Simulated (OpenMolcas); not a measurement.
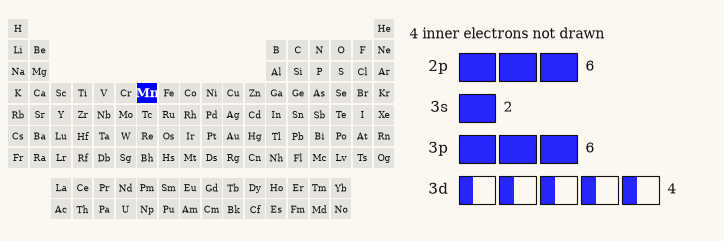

Left, the place of manganese in the periodic table; right, the outer shells of the leading configuration of the lowest level: a box for each of the 2l + 1 orbitals, shaded by the share of the shell that is filled, with the electron count at the right.

## Mn³⁺: multiconfigurational calculation (part 1 of 2)

- system: Mn³⁺, among 5 point charges of −2.5 e at 1.92 Å, trigonal bipyramid (D3h), axial distortion 0.88, whose field is part of the energies.
- method: state-averaged CASSCF, active space 4 electrons in the shell 3d, basis ANO-RCC-VDZP, DKH2 scalar Hamiltonian, spin-orbit coupling by RASSI with atomic mean-field integrals (OpenMolcas)

The input:
```
&GATEWAY
Coord
1

Mn 0.0 0.0 0.0
Basis=ANO-RCC-VDZP
Group=NoSym
NoMove
AngMom=0.0 0.0 0.0
AMFI
XField
5 Angstrom 0
1.920000 0.000000 0.000000 -2.500000
-0.960000 1.662769 0.000000 -2.500000
-0.960000 -1.662769 0.000000 -2.500000
0.000000 0.000000 1.689600 -2.500000
0.000000 0.000000 -1.689600 -2.500000
&SEWARD
&RASSCF
FileOrb=start.orb
Symmetry=1
Spin=5
nActEl=4 0 0
Inactive=9
Ras2=5
CIRoot=5 5 1
SDav=5
CIMx=300
Iter=120 100
PrWF=0.3
OrbListing=Nothing
MaxOrb=0
>>> COPY $Project.JobIph JOB001
&RASSCF
FileOrb=start.orb
Symmetry=1
Spin=3
nActEl=4 0 0
Inactive=9
Ras2=5
CIRoot=45 45 1
SDav=45
CIMx=300
Iter=120 100
PrWF=0.3
OrbListing=Nothing
MaxOrb=0
>>> COPY $Project.JobIph JOB002
&RASSCF
FileOrb=start.orb
Symmetry=1
Spin=1
nActEl=4 0 0
Inactive=9
Ras2=5
CIRoot=50 50 1
SDav=50
CIMx=300
Iter=120 100
PrWF=0.3
OrbListing=Nothing
MaxOrb=0
>>> COPY $Project.JobIph JOB003
&RASSI
NrOfJobIphs=3 5 45 50
1 2 3 4 5
1 2 3 4 5 6 7 8 9 10 11 12 13 14 15 16 17 18 19 20 21 22 23 24 25 26 27
28 29 30 31 32 33 34 35 36 37 38 39 40 41 42 43 44 45
1 2 3 4 5 6 7 8 9 10 11 12 13 14 15 16 17 18 19 20 21 22 23 24 25 26 27
28 29 30 31 32 33 34 35 36 37 38 39 40 41 42 43 44 45 46 47 48 49 50
IphNames
JOB001
JOB002
JOB003
EJob
SpinOrbit
DIPRint=1.0
SOCoupling=1000.0
Subsets=2
Property=9
'ANGMOM' 1 'ANGMOM' 2 'ANGMOM' 3 'MLTPL  1' 1 'MLTPL  1' 2 'MLTPL  1' 3
'AMFI' 1 'AMFI' 2 'AMFI' 3
SOProperty=3
'ANGMOM' 1 'ANGMOM' 2 'ANGMOM' 3
```

The file start.orb holds starting orbitals from an earlier step. A driver script formed the levels outside the program, from RASSI's spin-orbit matrix and the active-space energies, averaged over the components of each term or state.

Launched with:
```bash
OMP_NUM_THREADS=1 MOLCAS_MEM=1689 MOLCAS_PROJECT=a pymolcas a.inp > a.log  # once for each step of the input, in one work folder
```

The program's output (extracts):
```
--- SEWARD ---
Basis set label: MN.ANO-RCC...5S4P2D1F.

      Electronic valence basis set:
      ------------------
      Associated Effective Charge  25.000000 au
      Associated Actual Charge     25.000000 au
      Nuclear Model: Point charge

      Shell  nPrim  nBasis  Cartesian Spherical Contaminant
         s      21       5        X
         p      15       4        X
         d      10       2                 X
         f       6       1                 X
                  Relativistic Douglas-Kroll-Hess integrals:
                    - DKH order of Hamiltonian: 2
                    - DKH order of Properties : 0
                  Atomic mean-field integrals
--- RASSCF ---
Wave function specifications:
      -----------------------------

      Number of closed shell electrons          18
      Number of electrons in active shells       4
      Max number of holes in RAS1 space          0
      Max nr of electrons in RAS3 space          0
      Number of inactive orbitals                9
      Number of active orbitals                  5
      Number of secondary orbitals              20
      Spin quantum number                      2.0
      State symmetry                             1
Orbital specifications:
      -----------------------

      Symmetry species                           1
                                                 a
      Frozen orbitals                            0
      Inactive orbitals                          9
      Active orbitals                            5
      RAS1 orbitals                              0
      RAS2 orbitals                              5
      RAS3 orbitals                              0
      Secondary orbitals                        20
      Deleted orbitals                           0
      Number of basis functions                 34
      Number of CSFs                             5
      Number of root(s) required                 5
      Iter CI   SX   CI       RASSCF       Energy    max ROT     max BLB   max BLB  Level Ln srch  Step   QN
          iter iter root      energy       change     param      element    value   shift minimum  type update
 Nr of preliminary CI iterations:   1
      Total energies have been shifted. Add                -1000.00 au
        1   1    9    0  -166.13873527    0.00E+00  -1.72E-01*   9  22 1 -3.71E-01*  0.38   0.00    SX    NO
        2   1    9    0  -166.30789490   -1.69E-01*  2.94E-02    8  21 1  1.74E-01*  0.59   0.00    SX    NO
        3   1    8    0  -166.32002779   -1.21E-02*  1.44E-02    9  22 1 -2.32E-02*  0.53   0.00    SX    NO
        4   1    8    0  -166.32103793   -1.01E-03* -9.57E-03    8  21 1  1.06E-02*  0.55   0.00    SX    NO
        5   1    8    0  -166.32117071   -1.33E-04* -8.20E-03    9  22 1 -2.62E-03*  0.54   1.20    QN   YES
        6   1    7    0  -166.32120296   -3.22E-05*  3.78E-03    9  22 1 -1.53E-03*  0.54   1.31    QN   YES
        7   1    7    0  -166.32120676   -3.80E-06* -1.19E-03    8  21 1 -2.66E-04*  0.54   1.21    QN   YES
        8   1    7    0  -166.32120720   -4.40E-07* -3.51E-04   14  17 1 -7.36E-05   0.54   1.35    QN   YES
        9   1    6    0  -166.32120726   -6.42E-08* -3.68E-05    7  20 1  4.91E-05   0.54   1.13    QN   YES
       10   1    5    0  -166.32120726   -2.75E-09  -6.48E-06    8  21 1  1.26E-05   0.54   1.20    QN   YES
      Convergence after 10 iterations
       11   1    5    0  -166.32120726   -1.58E-10  -6.48E-06   12  25 1  1.34E-06   0.54   1.20    QN   YES
      Natural orbitals and occupation numbers for root  1
      sym 1:   1.000000   1.000000   0.000000   1.000000   1.000000
      Natural orbitals and occupation numbers for root  2
      sym 1:   1.000000   1.000000   1.000000  -0.000000   1.000000
      Natural orbitals and occupation numbers for root  3
      sym 1:   1.000000  -0.000000   1.000000   1.000000   1.000000
::    RASSCF root number  1 Total energy:  -1166.36336992
::    RASSCF root number  2 Total energy:  -1166.32372564
::    RASSCF root number  3 Total energy:  -1166.32372564
::    RASSCF root number  4 Total energy:  -1166.29760756
::    RASSCF root number  5 Total energy:  -1166.29760756
--- RASSCF ---
Wave function specifications:
      -----------------------------

      Number of closed shell electrons          18
      Number of electrons in active shells       4
      Max number of holes in RAS1 space          0
      Max nr of electrons in RAS3 space          0
      Number of inactive orbitals                9
      Number of active orbitals                  5
      Number of secondary orbitals              20
      Spin quantum number                      1.0
      State symmetry                             1
Orbital specifications:
      -----------------------

      Symmetry species                           1
                                                 a
      Frozen orbitals                            0
      Inactive orbitals                          9
      Active orbitals                            5
      RAS1 orbitals                              0
      RAS2 orbitals                              5
      RAS3 orbitals                              0
      Secondary orbitals                        20
      Deleted orbitals                           0
      Number of basis functions                 34
      Number of CSFs                            45
      Number of root(s) required                45
      Iter CI   SX   CI       RASSCF       Energy    max ROT     max BLB   max BLB  Level Ln srch  Step   QN
          iter iter root      energy       change     param      element    value   shift minimum  type update
 Nr of preliminary CI iterations:   1
      Total energies have been shifted. Add                -1000.00 au
        1   1    9    0  -166.15960438    0.00E+00  -1.39E-02   10  23 1 -1.69E-02*  0.50   0.00    SX    NO
        2   1    9    0  -166.16097504   -1.37E-03* -4.46E-03    9  22 1 -1.79E-02*  0.48   0.00    SX    NO
        3   1    8    0  -166.16112000   -1.45E-04* -4.11E-03    5  22 1 -1.49E-03*  0.49   0.00    SX    NO
        4   1    8    0  -166.16114836   -2.84E-05* -3.08E-03    9  22 1 -1.86E-03*  0.48   0.00    SX    NO
        5   1    8    0  -166.16116043   -1.21E-05* -4.55E-03   12  16 1 -6.71E-04*  0.48   2.50    LS   YES
        6   1    8    0  -166.16117014   -9.71E-06*  6.73E-03    8  20 1  2.33E-03*  0.48   1.51    QN   YES
        7   1    7    0  -166.16118042   -1.03E-05* -2.55E-03    7  21 1  1.05E-03*  0.48   1.28    QN   YES
        8   1    7    0  -166.16118262   -2.20E-06* -1.02E-03    9  22 1  2.58E-04*  0.48   1.40    LS   YES
        9   1    7    0  -166.16118281   -1.97E-07* -5.10E-04   12  15 1 -1.01E-04*  0.48   1.00    QN   YES
       10   1    6    0  -166.16118302   -2.01E-07* -1.42E-04    8  20 1 -4.69E-05   0.48   1.32    QN   YES
       11   1    6    0  -166.16118303   -1.85E-08*  2.67E-05    8  20 1 -1.45E-05   0.48   1.11    QN   YES
       12   1    5    0  -166.16118303   -9.85E-10   1.20E-05    8  17 1  3.39E-06   0.48   1.36    QN   YES
      Convergence after 12 iterations
       13   1    5    0  -166.16118304   -1.22E-10   1.20E-05   10  18 1 -6.92E-07   0.48   1.36    QN   YES
      Natural orbitals and occupation numbers for root  1
      sym 1:   0.032059   1.000019   0.983971   0.983970   0.999981
      Natural orbitals and occupation numbers for root  2
      sym 1:   0.032059   0.999981   0.983963   0.983978   1.000019
      Natural orbitals and occupation numbers for root  3
      sym 1:   0.079737   0.984045   0.976087   0.976087   0.984044
::    RASSCF root number  1 Total energy:  -1166.25183296
::    RASSCF root number  2 Total energy:  -1166.25183296
::    RASSCF root number  3 Total energy:  -1166.24661796
::    RASSCF root number  4 Total energy:  -1166.24644052
::    RASSCF root number  5 Total energy:  -1166.23520088
::    RASSCF root number  6 Total energy:  -1166.23466593
::    RASSCF root number  7 Total energy:  -1166.23466593
::    RASSCF root number  8 Total energy:  -1166.22394411
::    RASSCF root number  9 Total energy:  -1166.22394411
::    RASSCF root number 10 Total energy:  -1166.22171239
::    RASSCF root number 11 Total energy:  -1166.22055132
::    RASSCF root number 12 Total energy:  -1166.22055132
::    RASSCF root number 13 Total energy:  -1166.21600196
::    RASSCF root number 14 Total energy:  -1166.21600196
::    RASSCF root number 15 Total energy:  -1166.21359795
::    RASSCF root number 16 Total energy:  -1166.21359795
::    RASSCF root number 17 Total energy:  -1166.21042654
::    RASSCF root number 18 Total energy:  -1166.20603020
::    RASSCF root number 19 Total energy:  -1166.20594063
::    RASSCF root number 20 Total energy:  -1166.20573253
::    RASSCF root number 21 Total energy:  -1166.20573253
::    RASSCF root number 22 Total energy:  -1166.19243643
::    RASSCF root number 23 Total energy:  -1166.19243643
::    RASSCF root number 24 Total energy:  -1166.17478633
::    RASSCF root number 25 Total energy:  -1166.17478633
::    RASSCF root number 26 Total energy:  -1166.17335884
::    RASSCF root number 27 Total energy:  -1166.17335884
::    RASSCF root number 28 Total energy:  -1166.16564667
::    RASSCF root number 29 Total energy:  -1166.16405185
::    RASSCF root number 30 Total energy:  -1166.16369705
--- RASSCF ---
Wave function specifications:
      -----------------------------

      Number of closed shell electrons          18
      Number of electrons in active shells       4
      Max number of holes in RAS1 space          0
      Max nr of electrons in RAS3 space          0
      Number of inactive orbitals                9
      Number of active orbitals                  5
      Number of secondary orbitals              20
      Spin quantum number                      0.0
      State symmetry                             1
Orbital specifications:
      -----------------------

      Symmetry species                           1
                                                 a
      Frozen orbitals                            0
      Inactive orbitals                          9
      Active orbitals                            5
      RAS1 orbitals                              0
      RAS2 orbitals                              5
      RAS3 orbitals                              0
      Secondary orbitals                        20
      Deleted orbitals                           0
      Number of basis functions                 34
      Number of CSFs                            50
      Number of root(s) required                50
      Iter CI   SX   CI       RASSCF       Energy    max ROT     max BLB   max BLB  Level Ln srch  Step   QN
          iter iter root      energy       change     param      element    value   shift minimum  type update
 Nr of preliminary CI iterations:   1
      Total energies have been shifted. Add                -1000.00 au
        1   1    9    0  -166.08203453    0.00E+00   8.87E-03   11  24 1 -7.58E-03*  0.48   0.00    SX    NO
        2   1    9    0  -166.08242227   -3.88E-04* -5.94E-03    9  22 1 -9.74E-03*  0.46   0.00    SX    NO
        3   1    9    0  -166.08249667   -7.44E-05* -6.09E-03   10  16 1 -1.56E-03*  0.47   0.00    SX    NO
        4   1    9    0  -166.08253700   -4.03E-05* -5.33E-03    9  22 1 -1.42E-03*  0.46   0.00    SX    NO
        5   1    8    0  -166.08256930   -3.23E-05* -5.42E-02   10  16 1 -1.20E-03*  0.46   2.50    QN   YES
        6   1    8    0  -166.08271001   -1.41E-04*  8.96E-03    9  22 1 -1.30E-03*  0.44   0.85    QN   YES
        7   1    7    0  -166.08272018   -1.02E-05*  2.22E-03    9  22 1  7.90E-04*  0.45   0.86    QN   YES
        8   1    7    0  -166.08272115   -9.70E-07*  4.86E-04    9  22 1  2.94E-04*  0.45   1.34    QN   YES
        9   1    6    0  -166.08272128   -1.34E-07* -9.47E-05   10  15 1 -2.46E-05   0.45   1.13    QN   YES
       10   1    5    0  -166.08272129   -6.74E-09   4.22E-05    8  20 1 -1.49E-05   0.45   1.25    QN   YES
      Convergence after 10 iterations
       11   1    5    0  -166.08272129   -6.83E-10   4.22E-05    8  20 1 -4.06E-06   0.45   1.25    QN   YES
      Natural orbitals and occupation numbers for root  1
      sym 1:   0.000003   1.000015   1.000015   0.999983   0.999983
      Natural orbitals and occupation numbers for root  2
      sym 1:   0.000004   1.000000   1.000000   0.999998   0.999998
      Natural orbitals and occupation numbers for root  3
      sym 1:   0.056215   1.034277   1.034277   0.937615   0.937615
::    RASSCF root number  1 Total energy:  -1166.20794914
::    RASSCF root number  2 Total energy:  -1166.20794591
::    RASSCF root number  3 Total energy:  -1166.19211404
::    RASSCF root number  4 Total energy:  -1166.18717226
::    RASSCF root number  5 Total energy:  -1166.18717225
::    RASSCF root number  6 Total energy:  -1166.18057125
::    RASSCF root number  7 Total energy:  -1166.18057125
::    RASSCF root number  8 Total energy:  -1166.17715331
::    RASSCF root number  9 Total energy:  -1166.17687105
::    RASSCF root number 10 Total energy:  -1166.16719443
::    RASSCF root number 11 Total energy:  -1166.16719443
::    RASSCF root number 12 Total energy:  -1166.16557204
::    RASSCF root number 13 Total energy:  -1166.16520116
::    RASSCF root number 14 Total energy:  -1166.16520116
::    RASSCF root number 15 Total energy:  -1166.16458551
::    RASSCF root number 16 Total energy:  -1166.16458551
::    RASSCF root number 17 Total energy:  -1166.15205527
::    RASSCF root number 18 Total energy:  -1166.15166437
::    RASSCF root number 19 Total energy:  -1166.14459240
::    RASSCF root number 20 Total energy:  -1166.14459240
::    RASSCF root number 21 Total energy:  -1166.13885444
::    RASSCF root number 22 Total energy:  -1166.13885444
::    RASSCF root number 23 Total energy:  -1166.13333446
::    RASSCF root number 24 Total energy:  -1166.13323465
::    RASSCF root number 25 Total energy:  -1166.12009432
::    RASSCF root number 26 Total energy:  -1166.12009432
::    RASSCF root number 27 Total energy:  -1166.11586379
::    RASSCF root number 28 Total energy:  -1166.10726372
::    RASSCF root number 29 Total energy:  -1166.10726372
::    RASSCF root number 30 Total energy:  -1166.09977376
```

(Continued in part 2.) Outcome of the run: converged.

Cost: the OpenMolcas run behind this took 26 s on one thread of Arm Neoverse V1. The host was shared with other jobs, which can slow a run.
